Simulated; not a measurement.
# Formation energy of Ag_Al in AlN

Ag on an Al site (Ag_Al) in AlN (P6₃mc), in a supercell of 72 atoms. The energies are r²SCAN results of an electronic-structure code. Formation energies are given with chemical potentials of the pure elements. For Al that is the Al-rich limit. Other conditions shift all charge states alike, by an amount that depends on the compounds of Ag too. The solid line is the lowest formation energy, dotted lines continue each charge state, and the slope is the charge.

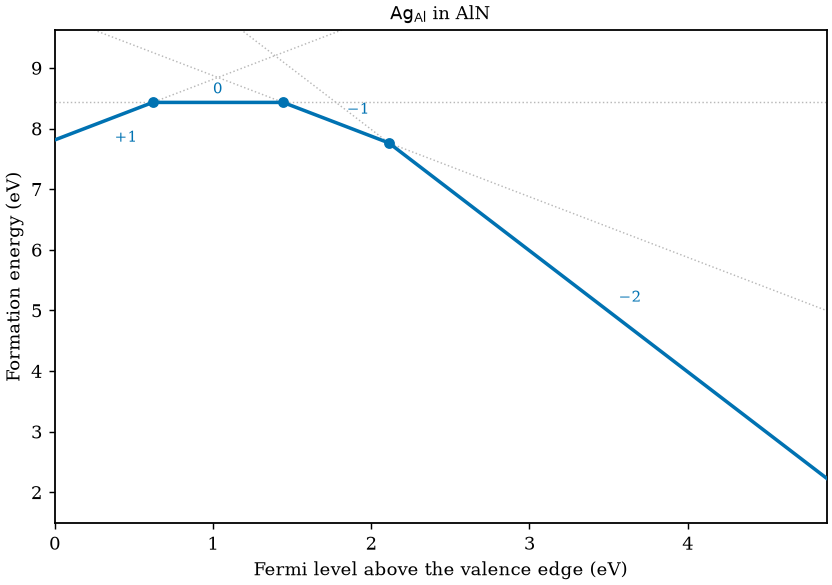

**Which charge state is the lowest with the Fermi level 2.0 eV above the valence edge, and what does the defect cost there?** −1, at 7.87 eV.

**Where is the level ε(+1/0)?** 0.62 eV above the valence edge, which is 4.26 eV below the conduction edge.

**Does it act as a donor or an acceptor when the Fermi level is in the middle of the gap?** As an acceptor: it is negatively charged.

Charge states from +1 to −2 were run. Charged states carry corrections for the periodic images and the potential's zero, of up to 0.50 eV. The gap is 4.88 eV in r²SCAN, as a rule still less than the measured one. The chemical potential of Ag is that of the pure element; where a compound with the host's elements holds it more firmly, the true limit is lower, which raises all these energies alike and leaves the levels alone.

Unless a measurement is named, the values are calculated.

Wall times in the study that this comes from, which may hold more runs than are used here, all on 4 threads of Arm Neoverse V1, shared host:

| run | level | formula | atoms | charge | k-mesh | cutoff | runs | wall time |
| --- | --- | --- | --- | --- | --- | --- | --- | --- |
| relaxation of atoms | r2SCAN | Al35AgN36 | 72 | -2 | 1×1×1 | 500 eV | 1 | 2.1 min |
| relaxation of atoms | r2SCAN, spin-polarised | Al35AgN36 | 72 | -1 | 1×1×1 | 500 eV | 1 | 4.8 min |
| relaxation of atoms | r2SCAN | Al35AgN36 | 72 | 0 | 1×1×1 | 500 eV | 1 | 3 min |
| relaxation of atoms | r2SCAN, spin-polarised | Al35AgN36 | 72 | 0 | 1×1×1 | 500 eV | 1 | 3.7 min |
| relaxation of atoms | r2SCAN, spin-polarised | Al35AgN36 | 72 | +1 | 1×1×1 | 500 eV | 2 | 3.9 to 4.3 min each |
| relaxation of atoms and bands | r2SCAN | AlN | 8 | 0 | 3×3×1 | 500 eV | 1 | 13 s |
| SCF, from a saved state | r2SCAN | Al35AgN36 | 72 | -2 | 2×2×2 | 500 eV | 1 | 98 s |
| SCF, from a saved state | r2SCAN | Al35AgN36 | 72 | 0 | 2×2×2 | 500 eV | 5 | 1.7 to 2 min each |
| SCF and fields at the nuclei, from a saved state | r2SCAN, spin-polarised | Al35AgN36 | 72 | -1 | 2×2×2 | 500 eV | 1 | 4.2 min |
| SCF and fields at the nuclei, from a saved state | r2SCAN, spin-polarised | Al35AgN36 | 72 | 0 | 2×2×2 | 500 eV | 1 | 6.1 min |
| SCF and fields at the nuclei, from a saved state | r2SCAN, spin-polarised | Al35AgN36 | 72 | +1 | 2×2×2 | 500 eV | 2 | 3.6 to 3.8 min each |
| SCF and bands | r2SCAN | AlN | 8 | 0 | 6×6×2 | 500 eV | 1 | 8.4 s |
| place-levels (post-processing) | r2SCAN | Al35AgN36 | 72 | 0 | – | – | 1 | 0.74 s |

Each time is that of one step. Some steps read the files of earlier runs, which need not all be listed here.
